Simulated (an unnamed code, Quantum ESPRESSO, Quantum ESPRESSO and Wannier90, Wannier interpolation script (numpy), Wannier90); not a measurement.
# Spin Hall response of MoW

Aim: the intrinsic spin Hall conductivity of MoW and its change with filling.

Program: Quantum ESPRESSO and Wannier90. Level of theory: PBE, plane waves, spinors with spin–orbit coupling; Wannier interpolation. Results are calculated unless marked as measured.

### Step 1. The starting structure

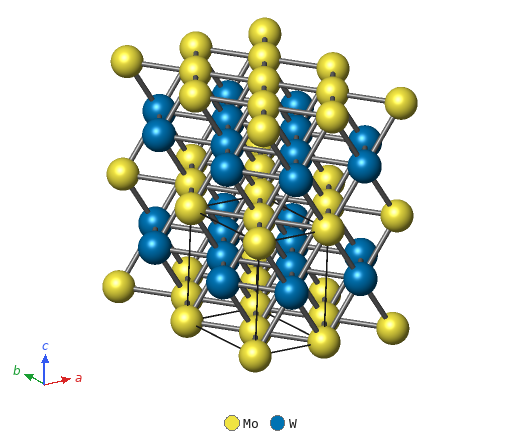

The starting structure, seen from a free direction (molybdenum yellow, tungsten blue). 2×2×2 cells are drawn. This picture shows the conventional cell, with its axes. Some periodic images of atoms are drawn too.

The cell is taken from the Materials Project. The cell comes from a database of computed structures and need not be a phase that has been made.

### Step 2. SCF on spinors

A spin Hall current needs spin–orbit coupling here, so the states are spinors from the start. The run fixes the density and the energy scale for the windows of the Wannier step.

scf.in

```
&control
  calculation = 'scf', prefix = 'w', outdir = './tmp', pseudo_dir = './pseudo'
/
&system
  ibrav = 0, nat = 2, ntyp = 2
  ecutwfc = 68
  occupations = 'smearing', smearing = 'fd', degauss = 0.003675
  nbnd = 55
  noncolin = .true., lspinorb = .true.
/
&electrons
  conv_thr = 1e-09, mixing_beta = 0.4, mixing_mode = 'plain', electron_maxstep = 100
/
CELL_PARAMETERS angstrom
 1.57928270 -2.23429939 0.00000000
 1.57928270 2.23429939 0.00000000
 0.00000000 0.00000000 4.48659404
ATOMIC_SPECIES
 Mo 1.0 Mo.upf
 W 1.0 W.upf
ATOMIC_POSITIONS crystal
 Mo 0.00000000 0.00000000 0.00000000
 W 0.50000000 0.50000000 0.50000000
K_POINTS automatic
 8 8 5 0 0 0
```

The run is started by

```bash
OMP_NUM_THREADS=1 mpirun -n 4 pw.x -nk 4 -in scf.in > scf.out
```

Output:

```text
[excerpt: banner, timings and solver notes left out]
Program PWSCF v.7.5 starts
     bravais-lattice index     =            0
     lattice parameter (alat)  =       5.1705  a.u.
     unit-cell volume          =     213.6705 (a.u.)^3
     number of atoms/cell      =            2
     number of atomic types    =            2
     number of electrons       =        28.00
     number of Kohn-Sham states=           55
     kinetic-energy cutoff     =      68.0000  Ry
     charge density cutoff     =     272.0000  Ry
     scf convergence threshold =      1.0E-09
     mixing beta               =       0.4000
     number of iterations used =            8  plain     mixing
     Exchange-correlation= PBE
                           (   1   4   3   4   0   0   0)
     Non magnetic calculation with spin-orbit
     celldm(1)=   5.170474  celldm(2)=   0.000000  celldm(3)=   0.000000
     celldm(4)=   0.000000  celldm(5)=   0.000000  celldm(6)=   0.000000
     crystal axes: (cart. coord. in units of alat)
               a(1) = (   0.577203  -0.816601   0.000000 )
               a(2) = (   0.577203   0.816601   0.000000 )
               a(3) = (   0.000000   0.000000   1.639779 )
     reciprocal axes: (cart. coord. in units 2 pi/alat)
               b(1) = (  0.866247 -0.612294  0.000000 )
               b(2) = (  0.866247  0.612294 -0.000000 )
               b(3) = ( -0.000000  0.000000  0.609838 )
     PseudoPot. # 1 for Mo read from file:
     ./pseudo/Mo.upf
     Pseudo is Norm-conserving + core correction, Zval = 14.0
     Generated using ONCVPSP code by D. R. Hamann
     PseudoPot. # 2 for W  read from file:
     ./pseudo/W.upf
     Pseudo is Norm-conserving + core correction, Zval = 14.0
     Generated using ONCVPSP code by D. R. Hamann
     atomic species   valence    mass     pseudopotential
     Mo               14.00     1.00000     Mo( 1.00)
     W                14.00     1.00000     W ( 1.00)
      8 Sym. Ops., with inversion, found
   Cartesian axes
     site n.     atom                  positions (alat units)
         1        Mo     tau(   1) = (   0.0000000   0.0000000   0.0000000  )
         2        W      tau(   2) = (   0.5772027   0.0000000   0.8198894  )
     number of k points=    63  Fermi-Dirac smearing, width (Ry)=  0.0037
                       cart. coord. in units 2pi/alat
        k(    1) = (   0.0000000   0.0000000   0.0000000), wk =   0.0031250
        k(    2) = (   0.0000000   0.0000000   0.1219677), wk =   0.0062500
[... cut ...]
   -14.0962 -14.0962 -13.8163 -13.8163 -12.9403 -12.9403 -12.4159 -12.4159
    15.9978  15.9978  16.2298  16.2298  16.3080  16.3080  18.3882  18.3882
    22.8763  22.8763  23.6314  23.6314  24.4598  24.4598  25.9662  25.9662
    26.1772  26.1772  26.5060  26.5060  27.7462  27.7462  29.3119  29.3119
    30.9213  30.9213  30.9849  30.9849  33.0706  33.0706  33.5334  33.5334
    38.8382  38.8382  39.7618  39.7618  43.4926  43.4926  43.5869
          k =-0.8662 0.0000 0.1220 (  2036 PWs)   bands (ev):
   -51.9443 -51.9443 -39.1182 -39.1182 -23.5757 -23.5757 -15.2891 -15.2891
   -14.1154 -14.1154 -13.7817 -13.7817 -12.9434 -12.9434 -12.4633 -12.4633
    16.3236  16.3236  16.5540  16.5540  16.6323  16.6323  18.8398  18.8398
    21.1896  21.1896  22.8950  22.8950  24.5311  24.5311  24.9986  24.9986
    26.0350  26.0350  26.1663  26.1663  27.6817  27.6817  29.9974  29.9974
    31.2007  31.2007  32.2819  32.2819  32.8987  32.8987  34.9185  34.9185
    38.2326  38.2326  41.0599  41.0599  42.6140  42.6140  43.1795
          k =-0.8662 0.0000 0.2439 (  2012 PWs)   bands (ev):
   -51.9442 -51.9442 -39.1188 -39.1188 -23.5736 -23.5736 -15.2577 -15.2577
   -14.1487 -14.1487 -13.7189 -13.7189 -12.9484 -12.9484 -12.5460 -12.5460
    16.9457  16.9457  17.2436  17.2436  17.6112  17.6112  19.1912  19.1912
    20.1361  20.1361  21.9270  21.9270  22.1581  22.1581  22.7864  22.7864
    26.0842  26.0842  27.5713  27.5713  28.0981  28.0981  29.8425  29.8425
    31.8988  31.8988  32.4997  32.4997  34.5226  34.5226  36.7244  36.7244
    37.7619  37.7619  40.7656  40.7656  41.4427  41.4427  42.5982
     the Fermi energy is    21.7436 ev
!    total energy              =    -292.54840682 Ry
     estimated scf accuracy    <          5.7E-10 Ry
     smearing contrib. (-TS)   =      -0.00057998 Ry
     internal energy E=F+TS    =    -292.54782684 Ry
     The total energy is F=E-TS. E is the sum of the following terms:
     one-electron contribution =     -34.00367183 Ry
     hartree contribution      =      33.95711003 Ry
     xc contribution           =     -53.87750901 Ry
     ewald contribution        =    -238.62375603 Ry
     convergence has been achieved in  10 iterations
     XML data file, charge density, pseudopotentials, collected wavefunctions
     Called by init_run:
     Called by electrons:
     Called by c_bands:
     Called by *egterg:
     Called by h_psi:
                                        0.00s GPU  (     703 calls)
     General routines
     Parallel routines
=------------------------------------------------------------------------------=
   JOB DONE.
=------------------------------------------------------------------------------=
=------------------------------------------------------------------------------=
   JOB DONE.
=------------------------------------------------------------------------------=
```

Elapsed: 67 s, on 4 MPI ranks of Arm Neoverse V1, shared host; 4.4 min of CPU time.

Read from the output:

```
Fermi energy : 21.74 eV
```

The run, held to time reversal, converged; its Fermi energy lies at 21.74 eV on this program's zero.

### Step 3. States along a path

A path that lies mostly off the mesh serves as the test of the interpolation.

bands.in

```
&control
  calculation = 'bands', prefix = 'w', outdir = './tmp', pseudo_dir = './pseudo', verbosity = 'low'
/
&system
  ibrav = 0, nat = 2, ntyp = 2
  ecutwfc = 68
  occupations = 'smearing', smearing = 'fd', degauss = 0.003675
  nbnd = 55
  noncolin = .true., lspinorb = .true.
/
&electrons
  conv_thr = 1e-09, mixing_beta = 0.4, mixing_mode = 'plain', electron_maxstep = 100, diago_full_acc = .true.
/
CELL_PARAMETERS angstrom
 1.57928270 -2.23429939 0.00000000
 1.57928270 2.23429939 0.00000000
 0.00000000 0.00000000 4.48659404
ATOMIC_SPECIES
 Mo 1.0 Mo.upf
 W 1.0 W.upf
ATOMIC_POSITIONS crystal
 Mo 0.00000000 0.00000000 0.00000000
 W 0.50000000 0.50000000 0.50000000
K_POINTS crystal_b
6
 0.00000000 0.00000000 0.00000000 10
 -0.50000000 0.50000000 0.00000000 10
 -0.37490420 0.62509580 0.00000000 10
 0.37490420 0.37490420 0.00000000 10
 0.00000000 0.00000000 0.00000000 10
 0.00000000 0.00000000 0.50000000 10
```

The run is started by

```bash
OMP_NUM_THREADS=1 mpirun -n 4 pw.x -nk 4 -in bands.in > bands.out
```

Output:

```text
[excerpt: banner, timings and solver notes left out]
[banner, memory and clock lines left out]
     bravais-lattice index     =            0
     lattice parameter (alat)  =       5.1705  a.u.
     unit-cell volume          =     213.6705 (a.u.)^3
     number of atoms/cell      =            2
     number of atomic types    =            2
     number of electrons       =        28.00
     number of Kohn-Sham states=           55
     kinetic-energy cutoff     =      68.0000  Ry
     charge density cutoff     =     272.0000  Ry
     Exchange-correlation= PBE
[...]
-52.0649 -52.0649 -39.3382 -39.3382 -23.2851 -23.2851 -14.8436 -14.8436
   -13.6272 -13.6272 -13.1361 -13.1361 -12.4777 -12.4777 -12.0407 -12.0407
    14.7892  14.7892  16.4017  16.4017  19.3108  19.3108  19.3215  19.3215
    19.9797  19.9797  20.1425  20.1425  22.7710  22.7710  22.9055  22.9055
    23.4056  23.4056  23.5697  23.5697  23.6203  23.6203  24.5232  24.5232
    36.2778  36.2778  36.8685  36.8685  37.5598  37.5598  38.5005  38.5005
    40.6264  40.6264  40.9537  40.9537  43.5714  43.5714  43.6400
     XML data file, pseudopotentials, collected wavefunctions
                                        0.00s GPU  (     792 calls)
                                        0.00s GPU  (     792 calls)
```

It took 52 s on 4 MPI ranks.

### Step 4. States on the Wannier mesh

This interface needs every point of a uniform mesh, without symmetry, and many empty states for the outer window.

nscf.in

```
&control
  calculation = 'nscf', prefix = 'w', outdir = './tmp', pseudo_dir = './pseudo', verbosity = 'low'
/
&system
  ibrav = 0, nat = 2, ntyp = 2
  ecutwfc = 68
  occupations = 'smearing', smearing = 'fd', degauss = 0.003675
  nbnd = 90
  noncolin = .true., lspinorb = .true.
  nosym = .true., noinv = .true.
/
&electrons
  conv_thr = 1e-09, mixing_beta = 0.4, mixing_mode = 'plain', electron_maxstep = 100, diago_full_acc = .true.
/
CELL_PARAMETERS angstrom
 1.57928270 -2.23429939 0.00000000
 1.57928270 2.23429939 0.00000000
 0.00000000 0.00000000 4.48659404
ATOMIC_SPECIES
 Mo 1.0 Mo.upf
 W 1.0 W.upf
ATOMIC_POSITIONS crystal
 Mo 0.00000000 0.00000000 0.00000000
 W 0.50000000 0.50000000 0.50000000
K_POINTS crystal
75
 0.0000000000 0.0000000000 0.0000000000 0.01333333
 0.0000000000 0.0000000000 0.3333333333 0.01333333
 0.0000000000 0.0000000000 0.6666666667 0.01333333
 ... (the rest of the uniform mesh)
```

The run is started by

```bash
OMP_NUM_THREADS=1 mpirun -n 4 pw.x -nk 4 -in nscf.in > nscf.out
```

Output:

```text
[excerpt: banner, timings and solver notes left out]
[banner, memory and clock lines left out]
     bravais-lattice index     =            0
     lattice parameter (alat)  =       5.1705  a.u.
     unit-cell volume          =     213.6705 (a.u.)^3
     number of atoms/cell      =            2
     number of atomic types    =            2
     number of electrons       =        28.00
     number of Kohn-Sham states=           90
     kinetic-energy cutoff     =      68.0000  Ry
     charge density cutoff     =     272.0000  Ry
[...]
45.1983  45.1983  46.9431  46.9431  49.1572  49.1572  49.7112  49.7112
    50.2754  50.2754  51.0710  51.0710  52.2138  52.2138  53.9319  53.9319
    55.3845  55.3845  56.1977  56.1977  56.5241  56.5241  56.9468  56.9468
    61.3023  61.3023  61.6927  61.6927  62.8756  62.8756  63.6544  63.6544
    64.7411  64.7411
     the Fermi energy is    21.7840 ev
     (compare with:    21.7436 eV, computed in scf)
     XML data file, pseudopotentials, collected wavefunctions
                                        0.00s GPU  (    1223 calls)
                                        0.00s GPU  (    1223 calls)
```

Wall time 2.6 min (4 MPI ranks).

### Step 5. Overlaps, projections and spin matrices

Overlaps between neighbouring points give spreads and the position operator; the spin matrices serve the spin current.

pw2wan.in

```
&inputpp
  outdir = './tmp', prefix = 'w', seedname = 'w'
  write_mmn = .true., write_amn = .true., write_spn = .true., spn_formatted = .true.
/
```

The run is started by

```bash
OMP_NUM_THREADS=1 mpirun -n 4 pw2wannier90.x -in pw2wan.in > pw2wannier90.out
```

Output:

```text
[excerpt: banner, timings and solver notes left out]
[banner, memory and clock lines left out]
     Reading nscf_save data
     ./tmp/w.save/
     IMPORTANT: XC functional enforced from input :
     Exchange-correlation= PBE
                           (   1   4   3   4   0   0   0)
     Any further DFT definition will be discarded
     Please, verify this is what you really want
     Reading collected, re-writing distributed wavefunctions
      Spin CASE ( non-collinear )
  Wannier mode is: standalone
  -----------------
  *** Reading nnkp
  -----------------
[...]
0.000000    0.000000    0.000000  1  1  1    1.000000
[... cut ...]
  *** Compute  A projections
  Number of local k points =       75
  AMN calculated
  ---------------
  *** Compute  M
  ---------------
  Number of local k points =       75
  MMN calculated
  ------------------
  *** Compute  Spin
  ------------------
  Number of local k points =       75
  SPIN calculated
  *** Orbital terms are not computed
  *** SHC terms are not computed
  ----------------
  *** Write bands
  ----------------
  *** Plot info is not printed
  *** Parity info is not printed
  ------------
  *** Stop pp
  ------------
     Internal routines:
     Internal routines:
```

Elapsed: 28 s, on 4 MPI ranks; 1.9 min of CPU time.

### Step 6. Subspace and localisation

Wannier90 first disentangles the subspace, then fixes the gauge.

w.win

```
num_wann = 36
num_bands = 74
exclude_bands = 1-16
dis_win_max = 63.23
dis_froz_max = 24.74
dis_num_iter = 200
dis_conv_tol = 1e-7
dis_mix_ratio = 0.8
num_iter = 200
conv_tol = 1e-6
conv_window = 4
num_print_cycles = 50
guiding_centres = true
spinors = true
spn_formatted = true
write_u_matrices = true
begin projections
f=0.000000,0.000000,0.000000:s;p;d
f=0.500000,0.500000,0.500000:s;p;d
end projections
begin unit_cell_cart
ang
 1.57928270 -2.23429939 0.00000000
 1.57928270 2.23429939 0.00000000
 0.00000000 0.00000000 4.48659404
end unit_cell_cart
begin atoms_frac
Mo 0.00000000 0.00000000 0.00000000
W 0.50000000 0.50000000 0.50000000
end atoms_frac
mp_grid = 5 5 3
begin kpoints
 0.0000000000 0.0000000000 0.0000000000
 0.0000000000 0.0000000000 0.3333333333
 0.0000000000 0.0000000000 0.6666666667
 ... (the rest of the uniform mesh)
end kpoints
```

The run is started by

```bash
OMP_NUM_THREADS=1 mpirun -n 4 wannier90.x w > wannier90.out
```

Output:

```text
[excerpt: banners, tables of k-points and intermediate centres left out]
                                    SYSTEM
                                    ------
                              Lattice Vectors (Ang)
                    a_1     1.579283  -2.234299   0.000000
                    a_2     1.579283   2.234299   0.000000
                    a_3     0.000000   0.000000   4.486594
                   Unit Cell Volume:      31.66271  (Ang^3)
                        Reciprocal-Space Vectors (Ang^-1)
                    b_1     1.989253  -1.406075   0.000000
                    b_2     1.989253   1.406075  -0.000000
                    b_3    -0.000000   0.000000   1.400435
 *----------------------------------------------------------------------------*
 |   Site       Fractional Coordinate          Cartesian Coordinate (Ang)     |
 +----------------------------------------------------------------------------+
 | mo   1   0.00000   0.00000   0.00000   |    0.00000   0.00000   0.00000    |
 | w    1   0.50000   0.50000   0.50000   |    1.57928   0.00000   2.24330    |
 *----------------------------------------------------------------------------*
                                ------------
                                K-POINT GRID
[... cut ...]
  WF centre and spread   18  ( -0.000000,  0.000000,  0.000000 )     0.89803710
  WF centre and spread   19  (  0.728814, -0.000004,  2.243298 )     1.12169695
  WF centre and spread   20  (  0.728807, -0.000010,  2.243297 )     1.12160270
  WF centre and spread   21  (  1.579271, -0.623478,  2.830910 )     1.09877848
  WF centre and spread   22  (  1.579320,  0.623477,  2.830921 )     1.09871820
  WF centre and spread   23  (  2.429766, -0.000002,  2.243299 )     1.12146281
  WF centre and spread   24  (  2.429760,  0.000009,  2.243298 )     1.12155935
  WF centre and spread   25  (  1.579281,  0.623488,  1.655678 )     1.09863982
  WF centre and spread   26  (  1.579243, -0.623478,  1.655674 )     1.09870482
  WF centre and spread   27  (  1.579283, -0.000001,  2.243295 )     0.99381423
  WF centre and spread   28  (  1.579283, -0.000000,  2.243297 )     0.99376558
  WF centre and spread   29  (  1.579281,  0.000000,  2.243298 )     0.99798689
  WF centre and spread   30  (  1.579282,  0.000000,  2.243297 )     0.99793902
  WF centre and spread   31  (  1.579281,  0.623474,  2.830926 )     1.09870371
  WF centre and spread   32  (  1.579240, -0.623480,  2.830917 )     1.09872829
  WF centre and spread   33  (  1.579272, -0.623483,  1.655676 )     1.09872656
  WF centre and spread   34  (  1.579323,  0.623482,  1.655676 )     1.09869715
  WF centre and spread   35  (  1.579281, -0.000001,  2.243297 )     0.97715468
  WF centre and spread   36  (  1.579282, -0.000000,  2.243297 )     0.97715641
  Sum of centres and spreads ( 28.427071, -0.000009, 40.379383 )    38.60309571
         Spreads (Ang^2)       Omega I      =    32.578389566
        ================       Omega D      =     0.005876770
                               Omega OD     =     6.018829394
    Final Spread (Ang^2)       Omega Total  =    38.603095730
 Writing checkpoint file w.chk... done
 *---------------------------------------------------------------------------*
 |                               PLOTTING                                    |
 *---------------------------------------------------------------------------*
 *===========================================================================*
 *===========================================================================*
 All done: wannier90 exiting
```

Wannier90's subspace iteration was stopped at its cap, which is common practice; the check of the interpolation is the first test of the model.

This step gave:

| Quantity | Value |
| --- | --- |
| gauge-invariant spread | 32.58 Å² |
| diagonal spread | 0.005877 Å² |
| off-diagonal spread | 6.019 Å² |
| total spread | 38.60 Å² |

(Continued in part 2 of 3.)

[Logs and program files are shortened in this print: banners, set-up blocks, solver, clock and traceback lines can be left out without a mark of their own.]

[Logs are printed without paths, hosts, clocks, repeated set-up lines and the standing remarks that a program may print on its own settings, such as how far it seeks lower states.]

[Hosts, paths, dates, database ids (printed as entryN), source tags and the programs' standing remarks are cut or masked in the printed files.]

[Where a cell is said to come from a database of computed structures, the database is the Materials Project.]

[Lattice constants of own cells that a recipe calls measured were typed without a cited source.]
